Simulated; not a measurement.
**Geometry relaxation of ZrS$_{2}$ (part 1 of 2)**

- system: ZrS$_{2}$ (3 atoms in the cell)
- method: DFT PBEsol+D3(BJ), scalar-relativistic, plane waves, PAW, no spin polarisation

The structure derives from an entry of the Crystallography Open Database. Figures and captions count atoms from 1; the log counts them from 0 in places.

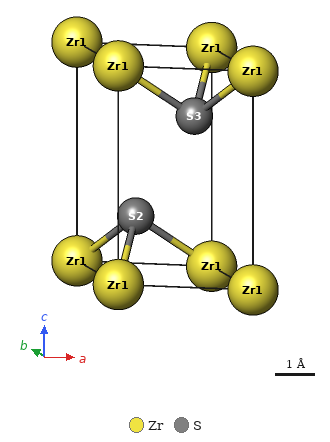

Fig. 1: The input geometry (ball-and-stick view of the cell of the calculation, seen slightly off an axis; atoms are numbered from 1 in the order of the input). An atom can appear more than once, as a periodic image. Near neighbours in the periodic cell (some may lie outside the picture): Zr has 6 S at 2.55 Å; S has 3 Zr at 2.55 Å.

Input
```yaml
crystal:
  lattice:
    - [3.6299990406, 0.0, 0.0]
    - [-1.8149995203, 3.1436713848, 0.0]
    - [0.0, 0.0, 5.85]
  atoms:
    - { symbol: Zr, position: [0.0, 0.0, 0.0] }
    - { symbol: S, position: [0.3333333333, 0.6666666667, 0.2492] }
    - { symbol: S, position: [0.6666666667, 0.3333333333, 0.7508] }
basis:
  ecutwfc: 420
kpoints:
  mp_grid: { grid: [12, 12, 6] }
hamiltonian:
  xc: pbesol
  dispersion: d3bj
scf:
  occupations: { method: gaussian, width: 0.02 }
output:
  forces: true
  stress: true
  eigenvalues: true
relax:
  adjacent_minimum: "off"
  f_tol: 0.005
  max_steps: 80
  cell: { stress_tol: 0.05 }
```

Launched with:
```bash
dft run input.yaml --threads 1 --pin off --max-ram 2560MiB --backend cpu --events-out ev --progress --plain --runs-dir out
```

Log
```
Engine: dft, aarch64-unknown-linux-gnu
Pseudopotentials: kind: paw
Pseudopotential: Zr, paw, valence charge 12, recommended cutoff 420 eV (normal), Zr.paw
Pseudopotential: S, paw, valence charge 6, recommended cutoff 420 eV (normal), S.paw
Functional definition: PBEsol
  exchange = pbesol_x
  correlation = pbesol_c
Crystal: 3 atoms, lattice volume = 66.757 Å³
Basis set: ecut = 420 eV, 1303 PW (Γ), exchange–correlation on 50×50×80 points (8 copies of the dense FFT grid, shifted against one another)
Bands: 16, of which v1, the nominal top of the filled ones, is band 12 counted from 1 (11 counted from 0)
Symmetry: 12 space group operations
Space group: P-3m1 (ITA 164), of the structure as read, at distance tolerance 4.1e-5 Å
k-points: 100 of 864
Non-local potential: Zr, projectors of the file, l = 0: 3, l = 1: 2, l = 2: 2, l = 3: 2
Non-local potential: S, projectors of the file, l = 0: 2, l = 1: 2, l = 2: 2
PAW form: soft (Blöchl's): semilocal exchange-correlation on the pseudo side does not see the compensation charge
PAW frozen core: Zr, regenerated for the run's functional, and the local potential with it (the file was generated under x = pbe(κ = 0.804, μ = 0.2195149727645171), c = pbe(β = 0.06672455060314922))
PAW frozen core: S, regenerated for the run's functional, and the local potential with it (the file was generated under x = pbe(κ = 0.804, μ = 0.2195149727645171), c = pbe(β = 0.06672455060314922))
PAW one-centre angular grid: Zr, 590 points (default); XC on 64 Gauss nodes
PAW one-centre angular grid: S, 110 points (default); XC on 64 Gauss nodes
Initial density: superposition of atomic densities (neutral atoms: chi_scale 0, normalization atom), corrected by the library's trained network
Initial wavefunctions: pseudopotential atomic-orbital guess
Functional: x = pbesol(κ = 0.804, μ = 0.12345679012345678), c = pbesol(β = 0.046)
SCF iter   1: F=—  HF=-5904.132772 eV  |F-HF|=—  |Δ(HF+E_count)|=         —  Δρ=5.47e-3  dr2=4.30e-2  ethr=1.77e-3  ⟨swp⟩=6.1  Hψ=8950  notcnv=0
preconditioner: auto → Resta (q_TF=auto, 2.301 Å⁻¹)  ε∞=6.4  [insulator: Δε(μ)=0.637 eV  Ē_g=7.789 eV  σ=0.020 eV  W_gap=1.00  n_scr=22 (ndim 8)  ℏωp=18.2 eV  f_vac=0.013  D(μ)=0.00/eV (n_scr^D=0)  ε∞_Penn≈6.4]
SCF iter   2: F=—  HF=-5904.124410 eV  |F-HF|=—  |Δ(HF+E_count)|=   8.36e-3  Δρ=1.73e-3  dr2=1.98e-3  ethr=1.79e-4  ⟨swp⟩=2.0  Hψ=2738  notcnv=0
SCF iter   3: F=—  HF=-5904.124245 eV  |F-HF|=—  |Δ(HF+E_count)|=   1.65e-4  Δρ=8.75e-4  dr2=5.25e-4  ethr=8.25e-6  ⟨swp⟩=2.2  Hψ=2323  notcnv=0
SCF iter   4: F=—  HF=-5904.124258 eV  |F-HF|=—  |Δ(HF+E_count)|=   1.29e-5  Δρ=1.30e-4  dr2=1.12e-5  ethr=2.19e-6  ⟨swp⟩=2.6  Hψ=2719  notcnv=0
SCF iter   5: F=—  HF=-5904.124320 eV  |F-HF|=—  |Δ(HF+E_count)|=   6.21e-5  Δρ=2.94e-5  dr2=8.54e-7  ethr=4.68e-8  ⟨swp⟩=2.2  Hψ=2292  notcnv=0
SCF iter   6: F=-5904.124322 eV  HF=-5904.124321 eV  |F-HF|=4.12e-8  |Δ(HF+E_count)|=   1.20e-6  Δρ=7.09e-6  dr2=6.28e-8  ethr=4.17e-10  ⟨swp⟩=6.0  Hψ=7811  notcnv=0
SCF 1 converged in 6 iterations: F = -5904.124322 eV  dr2 = 6.28e-8
  greatest PAW one-centre occupation: 0.996 electrons in one spin orbital (limit 2), on the Zr atom at site 0 (counted from 0), in its partial waves of l = 0
relax step   1: F+E_penalty+E_count = -5904.12432154 eV  Δ(F+E_penalty+E_count) = +0.000e0 eV  max|allowed force component| = 6.074e-2 eV/Å  Δτ_max = 0.0000 Å  P = -2.801 GPa  Ω = 66.757 Å³  (6 SCF iters, dr2 threshold 1.00e-7 eV, accepted)
Crystal: 3 atoms, lattice volume = 59.961 Å³
Basis set: ecut = 420 eV, 1141 PW (Γ), exchange–correlation on 50×50×80 points (8 copies of the dense FFT grid, shifted against one another)
Initial density: handed on by an earlier stage of this run
Initial wavefunctions: those handed on with the density
iter 1 solved again at ethr=1.14e-3 eV; its pass at ethr=3.10e-3 eV (dr2=2.73e-1 eV) is discarded
SCF iter   1: F=—  HF=-5904.217548 eV  |F-HF|=—  |Δ(HF+E_count)|=         —  Δρ=1.07e-2  dr2=2.75e-1  ethr=1.14e-3  ⟨swp⟩=1.0  Hψ=11351  notcnv=0
preconditioner: auto → none  [insulator: Δε(μ)=0.048 eV  Ē_g=7.999 eV  σ=0.020 eV  W_gap=0.70  n_scr=10 (ndim 8)  ℏωp=19.2 eV  f_vac=0.000  D(μ)=0.21/eV (n_scr^D=0)  ε∞_Penn≈6.7]
SCF iter   2: F=—  HF=-5904.167426 eV  |F-HF|=—  |Δ(HF+E_count)|=   5.01e-2  Δρ=4.28e-3  dr2=2.92e-2  ethr=1.14e-3  ⟨swp⟩=2.4  Hψ=2637  notcnv=0
SCF iter   3: F=—  HF=-5904.159287 eV  |F-HF|=—  |Δ(HF+E_count)|=   8.14e-3  Δρ=1.54e-3  dr2=1.47e-3  ethr=1.22e-4  ⟨swp⟩=2.0  Hψ=2615  notcnv=0
SCF iter   4: F=—  HF=-5904.159030 eV  |F-HF|=—  |Δ(HF+E_count)|=   2.57e-4  Δρ=4.09e-4  dr2=4.09e-5  ethr=6.14e-6  ⟨swp⟩=2.8  Hψ=2984  notcnv=0
SCF iter   5: F=—  HF=-5904.159053 eV  |F-HF|=—  |Δ(HF+E_count)|=   2.28e-5  Δρ=3.70e-5  dr2=9.08e-7  ethr=1.70e-7  ⟨swp⟩=2.5  Hψ=2556  notcnv=0
SCF iter   6: F=-5904.159053 eV  HF=-5904.159053 eV  |F-HF|=5.93e-8  |Δ(HF+E_count)|=   1.36e-7  Δρ=1.13e-5  dr2=9.95e-8  ethr=1.25e-9  ⟨swp⟩=5.2  Hψ=7348  notcnv=0
SCF 2 converged in 6 iterations: F = -5904.159053 eV  dr2 = 9.95e-8
relax step   2: F+E_penalty+E_count = -5904.15905289 eV  Δ(F+E_penalty+E_count) = -3.473e-2 eV  max|allowed force component| = 1.176e-1 eV/Å  Δτ_max = 0.1186 Å  P = +1.127 GPa  Ω = 59.961 Å³  energy of the carried Pulay correction = +6.731e-4 eV  (6 SCF iters, dr2 threshold 3.00e-7 eV, accepted)
Crystal: 3 atoms, lattice volume = 61.762 Å³
Basis set: ecut = 420 eV, 1201 PW (Γ), exchange–correlation on 50×50×80 points (8 copies of the dense FFT grid, shifted against one another)
iter 1 solved again at ethr=1.40e-4 eV; its pass at ethr=3.10e-3 eV (dr2=3.35e-2 eV) is discarded
SCF iter   1: F=—  HF=-5904.179752 eV  |F-HF|=—  |Δ(HF+E_count)|=         —  Δρ=3.57e-3  dr2=3.25e-2  ethr=1.40e-4  ⟨swp⟩=1.0  Hψ=10879  notcnv=0
preconditioner: auto → Resta (q_TF=auto, 2.331 Å⁻¹)  ε∞=6.5  [insulator: Δε(μ)=0.377 eV  Ē_g=8.075 eV  σ=0.020 eV  W_gap=1.00  n_scr=22 (ndim 8)  ℏωp=18.9 eV  f_vac=0.003  D(μ)=0.00/eV (n_scr^D=0)  ε∞_Penn≈6.5]
SCF iter   2: F=—  HF=-5904.173582 eV  |F-HF|=—  |Δ(HF+E_count)|=   6.17e-3  Δρ=1.34e-3  dr2=2.64e-3  ethr=1.36e-4  ⟨swp⟩=2.0  Hψ=2404  notcnv=0
SCF iter   3: F=—  HF=-5904.172933 eV  |F-HF|=—  |Δ(HF+E_count)|=   6.49e-4  Δρ=5.60e-4  dr2=4.88e-4  ethr=1.10e-5  ⟨swp⟩=2.0  Hψ=2085  notcnv=0
SCF iter   4: F=—  HF=-5904.172846 eV  |F-HF|=—  |Δ(HF+E_count)|=   8.64e-5  Δρ=1.95e-4  dr2=3.07e-5  ethr=2.03e-6  ⟨swp⟩=2.0  Hψ=2143  notcnv=0
SCF iter   5: F=—  HF=-5904.172833 eV  |F-HF|=—  |Δ(HF+E_count)|=   1.36e-5  Δρ=3.51e-5  dr2=7.71e-7  ethr=1.28e-7  ⟨swp⟩=2.0  Hψ=2325  notcnv=0
SCF iter   6: F=-5904.172834 eV  HF=-5904.172834 eV  |F-HF|=1.01e-8  |Δ(HF+E_count)|=   7.92e-7  Δρ=6.19e-6  dr2=3.69e-8  ethr=1.25e-9  ⟨swp⟩=5.3  Hψ=6962  notcnv=0
SCF 3 converged in 6 iterations: F = -5904.172834 eV  dr2 = 3.69e-8
relax step   3: F+E_penalty+E_count = -5904.17283371 eV  Δ(F+E_penalty+E_count) = -1.378e-2 eV  max|allowed force component| = 1.869e-2 eV/Å  Δτ_max = 0.0336 Å  P = -0.207 GPa  Ω = 61.762 Å³  energy of the carried Pulay correction = +4.878e-4 eV  (6 SCF iters, dr2 threshold 3.00e-7 eV, accepted)
Crystal: 3 atoms, lattice volume = 61.365 Å³
Basis set: ecut = 420 eV, 1153 PW (Γ), exchange–correlation on 50×50×80 points (8 copies of the dense FFT grid, shifted against one another)
iter 1 solved again at ethr=1.71e-6 eV; its pass at ethr=3.10e-3 eV (dr2=4.09e-4 eV) is discarded
SCF iter   1: F=—  HF=-5904.173507 eV  |F-HF|=—  |Δ(HF+E_count)|=         —  Δρ=5.98e-4  dr2=3.80e-4  ethr=1.71e-6  ⟨swp⟩=2.4  Hψ=11109  notcnv=0
preconditioner: auto → Resta (q_TF=auto, 2.333 Å⁻¹)  ε∞=6.6  [insulator: Δε(μ)=0.278 eV  Ē_g=8.035 eV  σ=0.020 eV  W_gap=1.00  n_scr=22 (ndim 8)  ℏωp=19.0 eV  f_vac=0.001  D(μ)=0.00/eV (n_scr^D=0)  ε∞_Penn≈6.6]
SCF iter   2: F=—  HF=-5904.173436 eV  |F-HF|=—  |Δ(HF+E_count)|=   7.12e-5  Δρ=3.17e-4  dr2=8.50e-5  ethr=1.58e-6  ⟨swp⟩=2.4  Hψ=2152  notcnv=0
SCF iter   3: F=—  HF=-5904.173407 eV  |F-HF|=—  |Δ(HF+E_count)|=   2.88e-5  Δρ=7.11e-5  dr2=7.73e-6  ethr=3.54e-7  ⟨swp⟩=2.1  Hψ=2285  notcnv=0
SCF iter   4: F=—  HF=-5904.173407 eV  |F-HF|=—  |Δ(HF+E_count)|=   7.85e-8  Δρ=3.02e-5  dr2=6.80e-7  ethr=3.22e-8  ⟨swp⟩=2.3  Hψ=2172  notcnv=0
SCF iter   5: F=-5904.173407 eV  HF=-5904.173407 eV  |F-HF|=1.80e-8  |Δ(HF+E_count)|=   3.66e-7  Δρ=6.35e-6  dr2=3.46e-8  ethr=1.25e-9  ⟨swp⟩=5.1  Hψ=6695  notcnv=0
SCF 4 converged in 5 iterations: F = -5904.173407 eV  dr2 = 3.46e-8
relax step   4: F+E_penalty+E_count = -5904.17340728 eV  Δ(F+E_penalty+E_count) = -5.736e-4 eV  max|allowed force component| = 1.657e-2 eV/Å  Δτ_max = 0.0086 Å  P = -0.054 GPa  Ω = 61.365 Å³  energy of the carried Pulay correction = +5.282e-4 eV  (5 SCF iters, dr2 threshold 3.00e-7 eV, accepted)
Crystal: 3 atoms, lattice volume = 61.403 Å³
iter 1 solved again at ethr=1.61e-7 eV; its pass at ethr=3.10e-3 eV (dr2=3.86e-5 eV) is discarded
SCF iter   1: F=—  HF=-5904.173325 eV  |F-HF|=—  |Δ(HF+E_count)|=         —  Δρ=2.27e-4  dr2=3.87e-5  ethr=1.61e-7  ⟨swp⟩=2.2  Hψ=10849  notcnv=0
preconditioner: auto → Resta (q_TF=auto, 2.333 Å⁻¹)  ε∞=6.5  [insulator: Δε(μ)=0.305 eV  Ē_g=8.047 eV  σ=0.020 eV  W_gap=1.00  n_scr=22 (ndim 8)  ℏωp=19.0 eV  f_vac=0.002  D(μ)=0.00/eV (n_scr^D=0)  ε∞_Penn≈6.5]
SCF iter   2: F=—  HF=-5904.173300 eV  |F-HF|=—  |Δ(HF+E_count)|=   2.48e-5  Δρ=1.08e-4  dr2=6.63e-6  ethr=1.61e-7  ⟨swp⟩=2.3  Hψ=2193  notcnv=0
SCF iter   3: F=—  HF=-5904.173297 eV  |F-HF|=—  |Δ(HF+E_count)|=   3.09e-6  Δρ=3.84e-5  dr2=1.08e-6  ethr=2.76e-8  ⟨swp⟩=2.1  Hψ=2396  notcnv=0
SCF iter   4: F=—  HF=-5904.173297 eV  |F-HF|=—  |Δ(HF+E_count)|=   2.00e-7  Δρ=8.32e-6  dr2=5.01e-8  ethr=4.50e-9  ⟨swp⟩=2.5  Hψ=2466  notcnv=0
SCF iter   5: F=-5904.173297 eV  HF=-5904.173297 eV  |F-HF|=5.98e-10  |Δ(HF+E_count)|=   1.03e-8  Δρ=1.14e-6  dr2=8.31e-10  ethr=8.26e-11  ⟨swp⟩=4.0  Hψ=5388  notcnv=0
SCF 5 converged in 5 iterations: F = -5904.173297 eV  dr2 = 8.31e-10
relax step   5: F+E_penalty+E_count = -5904.17329719 eV  Δ(F+E_penalty+E_count) = +1.101e-4 eV  max|allowed force component| = 4.556e-2 eV/Å  Δτ_max = 0.0063 Å  P = +0.257 GPa  Ω = 61.403 Å³  energy of the carried Pulay correction = +5.243e-4 eV  (5 SCF iters, dr2 threshold 1.98e-8 eV, rejected (line search))
Crystal: 3 atoms, lattice volume = 61.392 Å³
iter 1 solved again at ethr=9.49e-8 eV; its pass at ethr=3.10e-3 eV (dr2=2.28e-5 eV) is discarded
SCF iter   1: F=—  HF=-5904.173473 eV  |F-HF|=—  |Δ(HF+E_count)|=         —  Δρ=1.59e-4  dr2=2.34e-5  ethr=9.49e-8  ⟨swp⟩=2.2  Hψ=10818  notcnv=0
preconditioner: auto → Resta (q_TF=auto, 2.333 Å⁻¹)  ε∞=6.6  [insulator: Δε(μ)=0.289 eV  Ē_g=8.041 eV  σ=0.020 eV  W_gap=1.00  n_scr=22 (ndim 8)  ℏωp=19.0 eV  f_vac=0.002  D(μ)=0.00/eV (n_scr^D=0)  ε∞_Penn≈6.6]
SCF iter   2: F=—  HF=-5904.173454 eV  |F-HF|=—  |Δ(HF+E_count)|=   1.89e-5  Δρ=7.39e-5  dr2=3.43e-6  ethr=9.49e-8  ⟨swp⟩=2.6  Hψ=2199  notcnv=0
SCF iter   3: F=—  HF=-5904.173453 eV  |F-HF|=—  |Δ(HF+E_count)|=   1.71e-6  Δρ=2.83e-5  dr2=6.01e-7  ethr=1.43e-8  ⟨swp⟩=2.0  Hψ=2399  notcnv=0
SCF iter   4: F=—  HF=-5904.173453 eV  |F-HF|=—  |Δ(HF+E_count)|=   7.45e-7  Δρ=5.73e-6  dr2=2.46e-8  ethr=2.50e-9  ⟨swp⟩=2.4  Hψ=2628  notcnv=0
SCF iter   5: F=—  HF=-5904.173453 eV  |F-HF|=—  |Δ(HF+E_count)|=   4.37e-9  Δρ=8.04e-7  dr2=3.67e-10  ethr=1.03e-10  ⟨swp⟩=2.2  Hψ=2220  notcnv=0
SCF iter   6: F=-5904.173453 eV  HF=-5904.173453 eV  |F-HF|=7.28e-12  |Δ(HF+E_count)|=  3.09e-10  Δρ=1.32e-7  dr2=1.73e-11  ethr=1.00e-12  ⟨swp⟩=6.0  Hψ=7517  notcnv=0
SCF 6 converged in 6 iterations: F = -5904.173453 eV  dr2 = 1.73e-11
relax step   6: F+E_penalty+E_count = -5904.17345326 eV  Δ(F+E_penalty+E_count) = -4.598e-5 eV  max|allowed force component| = 2.883e-3 eV/Å  Δτ_max = 0.0018 Å  P = +0.007 GPa  Ω = 61.392 Å³  energy of the carried Pulay correction = +5.254e-4 eV  (6 SCF iters, accepted)
Basis set: ecut = 420 eV, 1153 PW (Γ), exchange–correlation on 48×48×80 points (8 copies of the dense FFT grid, shifted against one another)
Initial wavefunctions: pseudopotential atomic-orbital guess (no wavefunctions were taken with the density)
iter 1 solved again at ethr=1.98e-7 eV; its pass at ethr=3.10e-3 eV (dr2=4.76e-5 eV) is discarded
SCF iter   1: F=—  HF=-5904.173059 eV  |F-HF|=—  |Δ(HF+E_count)|=         —  Δρ=5.70e-5  dr2=2.08e-7  ethr=1.98e-7  ⟨swp⟩=3.0  Hψ=12752  notcnv=0
preconditioner: auto → Resta (q_TF=auto, 2.333 Å⁻¹)  ε∞=6.6  [insulator: Δε(μ)=0.289 eV  Ē_g=8.040 eV  σ=0.020 eV  W_gap=1.00  n_scr=22 (ndim 8)  ℏωp=19.0 eV  f_vac=0.002  D(μ)=0.00/eV (n_scr^D=0)  ε∞_Penn≈6.6]
SCF iter   2: F=—  HF=-5904.173049 eV  |F-HF|=—  |Δ(HF+E_count)|=   9.75e-6  Δρ=2.99e-5  dr2=5.55e-8  ethr=8.65e-10  ⟨swp⟩=2.0  Hψ=2623  notcnv=0
SCF iter   3: F=—  HF=-5904.173049 eV  |F-HF|=—  |Δ(HF+E_count)|=   1.57e-7  Δρ=8.01e-7  dr2=1.21e-10  ethr=2.31e-10  ⟨swp⟩=3.0  Hψ=2795  notcnv=0
SCF iter   4: F=-5904.173049 eV  HF=-5904.173049 eV  |F-HF|=7.28e-12  |Δ(HF+E_count)|=  7.28e-11  Δρ=2.16e-7  dr2=1.91e-11  ethr=1.00e-12  ⟨swp⟩=6.0  Hψ=7359  notcnv=0
SCF 7 converged in 4 iterations: F = -5904.173049 eV  dr2 = 1.91e-11
relax step   7: F+E_penalty+E_count = -5904.17304922 eV  Δ(F+E_penalty+E_count) = +4.040e-4 eV  max|allowed force component| = 2.638e-3 eV/Å  Δτ_max = 0.0000 Å  P = +0.003 GPa  Ω = 61.392 Å³  stress off target by 3.95e-2 GPa  SCF on the basis re-selected at this cell (its energy is not comparable with the rows above)  (4 SCF iters)
```

Run time: the PBEsol+D3(BJ) cell relaxation behind this (3 atoms in its input) took 49 s (wall time) on one thread of Arm Neoverse V1, with a peak memory of 0.4 GiB. The host was shared, and the program was a development build.
